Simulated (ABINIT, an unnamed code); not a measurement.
# A GW chain in ABINIT: KIO3 (R3), part 2 of 3

How does a plane-wave GW calculation on KIO3 (R3) run from the first input to the gap?

ABINIT 10.8.3; PBEsol and many-body steps on it, plane waves. Known limits of the many-body steps: not at the basis limit; no spin-orbit coupling; coarse k mesh.

So far. Step 2 (Ground state): The gap is direct, at (0.500, 0.500, 0.500).

## 3. Bands along the symmetry lines

Level of this step: DFT, PBEsol, plane waves, norm-conserving pseudopotentials (ABINIT).

Levels along a band path, at the cheap level, show where the edges lie and whether the meshes to come will hold them.

The input, run.abi:

```
acell 3*1.0 Angstrom
rprim 
  3.155098949409 1.821597227778 2.678999402088
  -3.155098949409 1.821597227778 2.678999402088
  0.000000000000 -3.643194455506 2.678999402123
ntypat 3
znucl 19 53 8
natom 5
typat 1 2 3 3 3
xred 
  0.505789000000 0.505789000000 0.505789000000
  0.004742000000 0.004742000000 0.004742000000
  0.599984000000 0.035378000000 0.057337000000
  0.035378000000 0.057337000000 0.599984000000
  0.057337000000 0.599984000000 0.035378000000
pp_dirpath "pseudos"
pseudos "K.upf, I.upf, O.upf"
ecut 36
iscf -2
irdden 1
kptopt 0
nkpt 59
kpt 
  0.00000000 0.00000000 0.00000000
  0.06250000 0.06250000 0.06250000
  0.12500000 0.12500000 0.12500000
  0.18750000 0.18750000 0.18750000
  0.25000000 0.25000000 0.25000000
  0.31250000 0.31250000 0.31250000
  0.37500000 0.37500000 0.37500000
  0.43750000 0.43750000 0.43750000
  0.50000000 0.50000000 0.50000000
  0.50313851 0.49686149 0.50000000
  0.50627702 0.49372298 0.50000000
  0.50941553 0.49058447 0.50000000
  0.51255404 0.48744596 0.50000000
  0.51569255 0.48430745 0.50000000
  0.51883106 0.48116894 0.50000000
  0.52196957 0.47803043 0.50000000
  0.52510808 0.47489192 0.50000000
  0.50000000 -0.47489192 0.47489192
  0.50000000 -0.41553043 0.41553043
  0.50000000 -0.35616894 0.35616894
  0.50000000 -0.29680745 0.29680745
  0.50000000 -0.23744596 0.23744596
  0.50000000 -0.17808447 0.17808447
  0.50000000 -0.11872298 0.11872298
  0.50000000 -0.05936149 0.05936149
  0.50000000 0.00000000 0.00000000
  0.43750000 0.00000000 0.00000000
  0.37500000 0.00000000 0.00000000
  0.31250000 0.00000000 0.00000000
  0.25000000 0.00000000 0.00000000
  0.18750000 0.00000000 0.00000000
  0.12500000 0.00000000 0.00000000
  0.06250000 0.00000000 0.00000000
  0.00000000 0.00000000 0.00000000
  0.06093075 -0.06093075 0.00000000
  0.12186149 -0.12186149 0.00000000
  0.18279223 -0.18279223 0.00000000
  0.24372298 -0.24372298 0.00000000
  0.30465372 -0.30465372 0.00000000
  0.36558447 -0.36558447 0.00000000
  0.42651522 -0.42651522 0.00000000
  0.48744596 -0.48744596 -0.00000000
  0.51255404 0.00000000 0.48744596
  0.51098478 0.00000000 0.48901522
  0.50941553 0.00000000 0.49058447
  0.50784628 0.00000000 0.49215372
  0.50627702 0.00000000 0.49372298
  0.50470777 0.00000000 0.49529224
  0.50313851 0.00000000 0.49686149
  0.50156926 0.00000000 0.49843075
  0.50000000 0.00000000 0.50000000
  0.43750000 0.00000000 0.43750000
  0.37500000 0.00000000 0.37500000
  0.31250000 0.00000000 0.31250000
  0.25000000 0.00000000 0.25000000
  0.18750000 0.00000000 0.18750000
  0.12500000 0.00000000 0.12500000
  0.06250000 0.00000000 0.06250000
  0.00000000 0.00000000 0.00000000
istwfk *1
nband 24
nbdbuf 2
tolwfr 1e-08
nstep 40
prtwf 0
prtvol 0
indata_prefix "in"
outdata_prefix "out"
tmpdata_prefix "tmp"
```

Run with:

```bash
$ OMP_NUM_THREADS=1 mpirun -n 4 abinit run.abi > log
```

Numbers of over 12 decimals in the logs are rounded to 6 here.

Output:

```text
.Version 10.8.3 of ABINIT. v10.8.2 released Aug 2026.

 Symmetries : space group R3 (#146); Bravais hR (rhombohedral)
[... echo of the input left out ...]
== DATASET  1 ==================================================================
-   mpi_nproc: 4, omp_nthreads: 1 (-1 if OMP is not activated)

--- !DatasetInfo
iteration_state: {dtset: 1, }
dimensions: {natom: 5, nkpt: 59, mband: 24, nsppol: 1, nspinor: 1, nspden: 1, mpw: 6466, }
cutoff_energies: {ecut:  36.0, pawecutdg:  -1.0, }
electrons: {nelect:   3.40000000E+01, charge:   0.00000000E+00, occopt:   1.00000000E+00, tsmear:   1.00000000E-02, }

 Real(R)+Recip(G) space primitive vectors, cartesian coordinates (Bohr,Bohr^-1):
 R(1)=  5.9622729  3.4423199  5.0625752  G(1)=  0.0838606  0.0484170  0.0658426
 R(2)= -5.9622729  3.4423199  5.0625752  G(2)= -0.0838606  0.0484170  0.0658426
 R(3)=  0.0000000 -6.8846397  5.0625752  G(3)=  0.0000000 -0.0968339  0.0658426
 Unit cell volume ucvol=  6.2342729E+02 bohr^3
 Angles (23,13,12)=  8.84851769E+01  8.84851769E+01  8.84851769E+01 degrees

 getcut: wavevector=  0.0000  0.0000  0.0000  ngfft=  48  48  48
         ecut(hartree)=     36.000   => boxcut(ratio)=   2.08007

--- Pseudopotential description ------------------------------------------------
- K Generated using ONCVPSP code by D. R. Hamann
- 19.00000   9.00000  180301                  znucl, zion, pspdat
12 -116133 2 -1 2250                          pspcod,pspxc,lmax,lloc,mmax
     nproj     2     2     2
  pspatm : epsatm=    8.32504554
         --- l  ekb(1:nproj) -->
             0   10.921326    0.816676
             1    4.431000    0.560368
             2   -3.384038   -1.043186
 pspatm: atomic psp has been read  and splines computed

- I Generated using ONCVPSP code by D. R. Hamann
- 53.00000   7.00000  180301                  znucl, zion, pspdat
12 -116133 2 -1 1182                          pspcod,pspxc,lmax,lloc,mmax
     nproj     2     2     2
  pspatm : epsatm=   18.14238455
         --- l  ekb(1:nproj) -->
[...]
pspatm: atomic psp has been read  and splines computed

- O Generated using ONCVPSP code by D. R. Hamann
-  8.00000   6.00000  180301                  znucl, zion, pspdat
12 -116133 2 -1 936                           pspcod,pspxc,lmax,lloc,mmax
     nproj     2     2     1
  pspatm : epsatm=    6.22910120
         --- l  ekb(1:nproj) -->
[...]
2   -1.335834
 pspatm: atomic psp has been read  and splines computed

--------------------------------------------------------------------------------

================================================================================
 prteigrs : about to open file out_EIG
 Non-SCF case, kpt    1 (  0.00000  0.00000  0.00000), residuals and eigenvalues=
  3.74E-09  6.38E-09  6.66E-09  8.27E-09  6.73E-09  3.28E-09  5.00E-09  4.95E-09
[...]
Non-SCF case, kpt   58 (  0.06250  0.00000  0.06250), residuals and eigenvalues=
[...]
Non-SCF case, kpt   59 (  0.00000  0.00000  0.00000), residuals and eigenvalues=
[...]
1.2361E-02  2.2161E-02  2.2519E-02  2.2519E-02  3.1971E-02  2.5146E-01
  3.0771E-01  3.0771E-01  3.2727E-01  3.4716E-01  3.4716E-01  3.9880E-01

--- !ResultsGS
iteration_state: {dtset: 1, }
comment   : Summary of ground state results
lattice_vectors:
- [  5.9622729,   3.4423199,   5.0625752, ]
- [ -5.9622729,   3.4423199,   5.0625752, ]
- [  0.0000000,  -6.8846397,   5.0625752, ]
lattice_lengths: [   8.54564,    8.54564,    8.54564, ]
lattice_angles: [ 88.485,  88.485,  88.485, ] # degrees, (23, 13, 12)
lattice_volume:   6.2342729E+02
convergence: {deltae:  0.000E+00, res2:  0.000E+00, residm:  9.983E-09, diffor:  0.000E+00, }
etotal    :  -9.23210202E+01
entropy   :   0.00000000E+00
fermie    :   7.03256829E-02
cartesian_stress_tensor: null
pressure_GPa: null
xred      :
- [  5.0579E-01,   5.0579E-01,   5.0579E-01,  K]
- [  4.7420E-03,   4.7420E-03,   4.7420E-03,  I]
- [  5.9998E-01,   3.5378E-02,   5.7337E-02,  O]
- [  3.5378E-02,   5.7337E-02,   5.9998E-01,  O]
- [  5.7337E-02,   5.9998E-01,   3.5378E-02,  O]
cartesian_forces: null
force_length_stats: {min: null, max: null, mean: null, }

 Integrated electronic density in atomic spheres:
 ------------------------------------------------
 Atom  Sphere_radius  Integrated_density
[...]
================================================================================

 ----iterations are completed or convergence reached----

 Mean square residual over all n,k,spin=   66.450E-10; max=  99.832E-10
 reduced coordinates (array xred) for    5 atoms
[...]
0.035378000000      0.057337000000      0.599984000000
       0.057337000000      0.599984000000      0.035378000000

 cartesian coordinates (angstrom) at end:
    1      0.000000     2.529e-11     4.065025
    2     -0.000000     2.4e-13     0.038111
    3      1.781388     0.948484     1.855740
    4     -0.069283    -2.016969     1.855740
    5     -1.712105     1.068485     1.855740
 length scales=  1.889726125908  1.889726125908  1.889726125908 bohr
              =  1.000000000000  1.000000000000  1.000000000000 angstroms
 prteigrs : about to open file out_EIG
 Eigenvalues (hartree) for nkpt=  59  k points:
 kpt#   1, nband= 24, wtk=  1.00000, kpt=  0.0000  0.0000  0.0000 (reduced coord)
[...]
kpt#   2, nband= 24, wtk=  1.00000, kpt=  0.0625  0.0625  0.0625 (reduced coord)
[...]
kpt#   3, nband= 24, wtk=  1.00000, kpt=  0.1250  0.1250  0.1250 (reduced coord)
[...]
kpt#  58, nband= 24, wtk=  1.00000, kpt=  0.0625  0.0000  0.0625 (reduced coord)
[...]
kpt#  59, nband= 24, wtk=  1.00000, kpt=  0.0000  0.0000  0.0000 (reduced coord)
[...]
-0.15651   -0.15651   -0.14885    0.01236    0.01236    0.02216    0.02252    0.02252
   0.03197    0.25146    0.30771    0.30771    0.32727    0.34716    0.34716    0.39880

== END DATASET(S) ==============================================================
================================================================================

 -outvars: echo values of variables after computation  --------
            nband          24
             nkpt          59
          spgroup         146
 [... the other variables as echoed above ...]

 Calculation completed.
```

Numbers from this step:

| Property | Result |
| --- | --- |
| gap | 2.457 eV |
| k of the valence top | 0.5, 0.5, 0.5 |
| k of the conduction bottom | 0.5, 0.5, 0.5 |
| least direct gap | 2.457 eV |

The gap is 2.457 eV, as in the run before at this level.

Electronic bands along the path, in eV, zero at the top of the highest filled band:

```
     point  band 14  band 15  band 16  band 17  band 18  band 19  band 20  band 21
         Γ    -1.31    -1.30    -1.30    -1.04     4.93     6.46     6.46     6.99
         T    -0.92    -0.92    -0.60     0.00     2.46     2.46     3.75     8.03
        H2    -0.94    -0.92    -0.60    -0.01     2.47     2.48     3.77     8.03
jump to H0    -0.94    -0.92    -0.60    -0.01     2.47     2.48     3.77     8.03
         L    -1.47    -1.34    -1.14    -1.06     3.92     6.08     6.24     7.23
         Γ    -1.31    -1.30    -1.30    -1.04     4.93     6.46     6.46     6.99
        S0    -1.40    -1.36    -0.70    -0.53     3.10     3.74     5.93     7.91
jump to S2    -1.40    -1.36    -0.70    -0.53     3.10     3.74     5.93     7.91
         F    -1.40    -1.36    -0.70    -0.53     3.10     3.73     5.93     7.91
         Γ    -1.31    -1.30    -1.30    -1.04     4.93     6.46     6.46     6.99
```

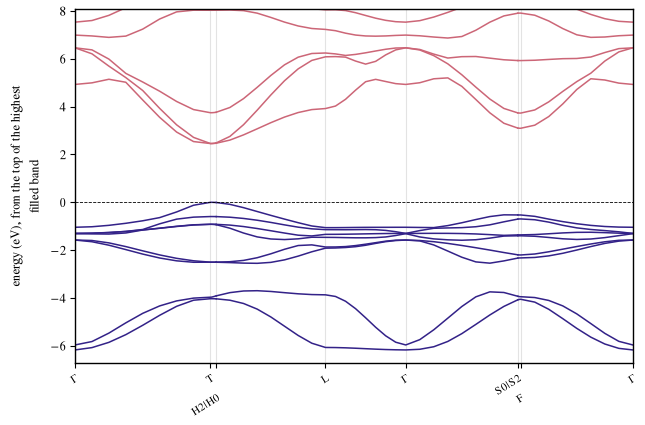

Electronic bands along the path; lines of filled and empty bands in two colours.

## 4. Empty states on the mesh, 2×2×2 mesh, 68 bands

The sums over transitions need many empty states on a uniform mesh; this step solves for them.

The input, run.abi:

```
acell 3*1.0 Angstrom
rprim 
  3.155098949409 1.821597227778 2.678999402088
  -3.155098949409 1.821597227778 2.678999402088
  0.000000000000 -3.643194455506 2.678999402123
ntypat 3
znucl 19 53 8
natom 5
typat 1 2 3 3 3
xred 
  0.505789000000 0.505789000000 0.505789000000
  0.004742000000 0.004742000000 0.004742000000
  0.599984000000 0.035378000000 0.057337000000
  0.035378000000 0.057337000000 0.599984000000
  0.057337000000 0.599984000000 0.035378000000
pp_dirpath "pseudos"
pseudos "K.upf, I.upf, O.upf"
ecut 36
ngkpt 2 2 2
nshiftk 1
shiftk 0 0 0
kptopt 1
chksymbreak 0
iscf -2
irdden 1
istwfk *1
nband 68
nbdbuf 6
tolwfr 1e-09
nstep 60
prtvol 0
indata_prefix "in"
outdata_prefix "out"
tmpdata_prefix "tmp"
```

Output:

```text
.Version 10.8.3 of ABINIT. v10.8.2 released Aug 2026.

 Symmetries : space group R3 (#146); Bravais hR (rhombohedral)
[... echo of the input left out ...]
== DATASET  1 ==================================================================
-   mpi_nproc: 4, omp_nthreads: 1 (-1 if OMP is not activated)

--- !DatasetInfo
iteration_state: {dtset: 1, }
dimensions: {natom: 5, nkpt: 4, mband: 68, nsppol: 1, nspinor: 1, nspden: 1, mpw: 6433, }
cutoff_energies: {ecut:  36.0, pawecutdg:  -1.0, }
electrons: {nelect:   3.40000000E+01, charge:   0.00000000E+00, occopt:   1.00000000E+00, tsmear:   1.00000000E-02, }

 Real(R)+Recip(G) space primitive vectors, cartesian coordinates (Bohr,Bohr^-1):
 R(1)=  5.9622729  3.4423199  5.0625752  G(1)=  0.0838606  0.0484170  0.0658426
 R(2)= -5.9622729  3.4423199  5.0625752  G(2)= -0.0838606  0.0484170  0.0658426
 R(3)=  0.0000000 -6.8846397  5.0625752  G(3)=  0.0000000 -0.0968339  0.0658426
 Unit cell volume ucvol=  6.2342729E+02 bohr^3
 Angles (23,13,12)=  8.84851769E+01  8.84851769E+01  8.84851769E+01 degrees

 getcut: wavevector=  0.0000  0.0000  0.0000  ngfft=  48  48  48
         ecut(hartree)=     36.000   => boxcut(ratio)=   2.08007

--- Pseudopotential description ------------------------------------------------
- K Generated using ONCVPSP code by D. R. Hamann
- 19.00000   9.00000  180301                  znucl, zion, pspdat
12 -116133 2 -1 2250                          pspcod,pspxc,lmax,lloc,mmax
     nproj     2     2     2
  pspatm : epsatm=    8.32504554
         --- l  ekb(1:nproj) -->
             0   10.921326    0.816676
             1    4.431000    0.560368
             2   -3.384038   -1.043186
 pspatm: atomic psp has been read  and splines computed

- I Generated using ONCVPSP code by D. R. Hamann
- 53.00000   7.00000  180301                  znucl, zion, pspdat
12 -116133 2 -1 1182                          pspcod,pspxc,lmax,lloc,mmax
     nproj     2     2     2
  pspatm : epsatm=   18.14238455
         --- l  ekb(1:nproj) -->
[...]
pspatm: atomic psp has been read  and splines computed

- O Generated using ONCVPSP code by D. R. Hamann
-  8.00000   6.00000  180301                  znucl, zion, pspdat
12 -116133 2 -1 936                           pspcod,pspxc,lmax,lloc,mmax
     nproj     2     2     1
  pspatm : epsatm=    6.22910120
         --- l  ekb(1:nproj) -->
[...]
2   -1.335834
 pspatm: atomic psp has been read  and splines computed

--------------------------------------------------------------------------------

================================================================================
 prteigrs : about to open file out_EIG
 Non-SCF case, kpt    1 (  0.00000  0.00000  0.00000), residuals and eigenvalues=
  1.74E-10  4.47E-10  1.11E-10  5.06E-10  7.60E-10  7.51E-11  1.71E-10  2.35E-10
  7.97E-11  2.14E-10  5.13E-10  8.53E-11  3.93E-10  3.79E-10  6.91E-11  4.63E-10
  9.55E-10  1.82E-10  1.24E-10  7.04E-10  3.08E-10  2.13E-10  9.26E-10  3.22E-10
[...]
2.93E-09  5.90E-09  1.13E-07  5.18E-07
 -9.5836E-01 -6.6457E-01 -5.5324E-01 -5.5324E-01 -3.5395E-01 -3.5329E-01
 -3.5329E-01 -2.8117E-01 -1.5651E-01 -1.5651E-01 -1.4885E-01  1.2361E-02
  1.2361E-02  2.2161E-02  2.2519E-02  2.2519E-02  3.1971E-02  2.5146E-01
[...]
1.1475E+00  1.1551E+00  1.1776E+00  1.1941E+00  1.1941E+00  1.2394E+00
  1.2630E+00  1.2630E+00  1.2665E+00  1.2699E+00  1.2839E+00  1.2839E+00
  1.2949E+00  1.3604E+00
 prteigrs : prtvol=0 or 1, do not print more k-points.

--- !ResultsGS
iteration_state: {dtset: 1, }
comment   : Summary of ground state results
lattice_vectors:
- [  5.9622729,   3.4423199,   5.0625752, ]
- [ -5.9622729,   3.4423199,   5.0625752, ]
- [  0.0000000,  -6.8846397,   5.0625752, ]
lattice_lengths: [   8.54564,    8.54564,    8.54564, ]
lattice_angles: [ 88.485,  88.485,  88.485, ] # degrees, (23, 13, 12)
lattice_volume:   6.2342729E+02
convergence: {deltae:  0.000E+00, res2:  0.000E+00, residm:  9.907E-10, diffor:  0.000E+00, }
etotal    :  -9.23210202E+01
entropy   :   0.00000000E+00
fermie    :   7.03256829E-02
cartesian_stress_tensor: null
pressure_GPa: null
xred      :
- [  5.0579E-01,   5.0579E-01,   5.0579E-01,  K]
- [  4.7420E-03,   4.7420E-03,   4.7420E-03,  I]
- [  5.9998E-01,   3.5378E-02,   5.7337E-02,  O]
- [  3.5378E-02,   5.7337E-02,   5.9998E-01,  O]
- [  5.7337E-02,   5.9998E-01,   3.5378E-02,  O]
cartesian_forces: null
force_length_stats: {min: null, max: null, mean: null, }

 Integrated electronic density in atomic spheres:
 ------------------------------------------------
 Atom  Sphere_radius  Integrated_density
[...]
================================================================================

 ----iterations are completed or convergence reached----

 Mean square residual over all n,k,spin=   48.448E-11; max=  99.070E-11
 reduced coordinates (array xred) for    5 atoms
[...]
0.035378000000      0.057337000000      0.599984000000
       0.057337000000      0.599984000000      0.035378000000

 cartesian coordinates (angstrom) at end:
    1      0.000000     2.529e-11     4.065025
    2     -0.000000     2.4e-13     0.038111
    3      1.781388     0.948484     1.855740
    4     -0.069283    -2.016969     1.855740
    5     -1.712105     1.068485     1.855740
 length scales=  1.889726125908  1.889726125908  1.889726125908 bohr
              =  1.000000000000  1.000000000000  1.000000000000 angstroms
 prteigrs : about to open file out_EIG
 Eigenvalues (hartree) for nkpt=   4  k points:
 kpt#   1, nband= 68, wtk=  0.12500, kpt=  0.0000  0.0000  0.0000 (reduced coord)
[...]
1.02562    1.02562    1.07485    1.07746    1.07746    1.14749    1.14749    1.15512
   1.17763    1.19411    1.19411    1.23939    1.26304    1.26304    1.26650    1.26995
   1.28392    1.28392    1.29494    1.36035
 prteigrs : prtvol=0 or 1, do not print more k-points.

== END DATASET(S) ==============================================================
================================================================================

 -outvars: echo values of variables after computation  --------
            nband          68
             nkpt           4
          spgroup         146
 [... the other variables as echoed above ...]

 Calculation completed.
```

This step gave:

| Quantity | Value |
| --- | --- |
| gap | 2.457 eV |
| k of the valence top | 0.5, 0.5, 0.5 |
| k of the conduction bottom | 0.5, 0.5, 0.5 |
| least direct gap | 2.457 eV |
| k points computed | 4 |
| lowest point of the top converged band, above the valence top | 31.90 eV |

On this mesh the gap is 2.457 eV.

(Part 2 of 3 ends here.)

[Paths, hosts, dates, memory and timing lines, banners, echoed tables and standing remarks are left out of the program output.]

[Logs are printed without paths, hosts, clocks, repeated set-up lines and the standing remarks that a program may print on its own settings, such as how far it seeks lower states.]

[Runs of the session that timed out or met a known fault of the program may be left out.]

[Hosts, paths, dates, database ids (printed as entryN), source tags and the programs' standing remarks are cut or masked in the printed files.]

[G0W0 gaps are taken among the corrected bands and points alone; a level outside them can change the order at an edge.]

[Where the unnamed code stands beside ABINIT at settings called matched, ABINIT's density can come from a denser mesh and the files from another edition; pairs whose starting gaps differed by over 0.03 eV were left out, so agreement reads better than it is.]
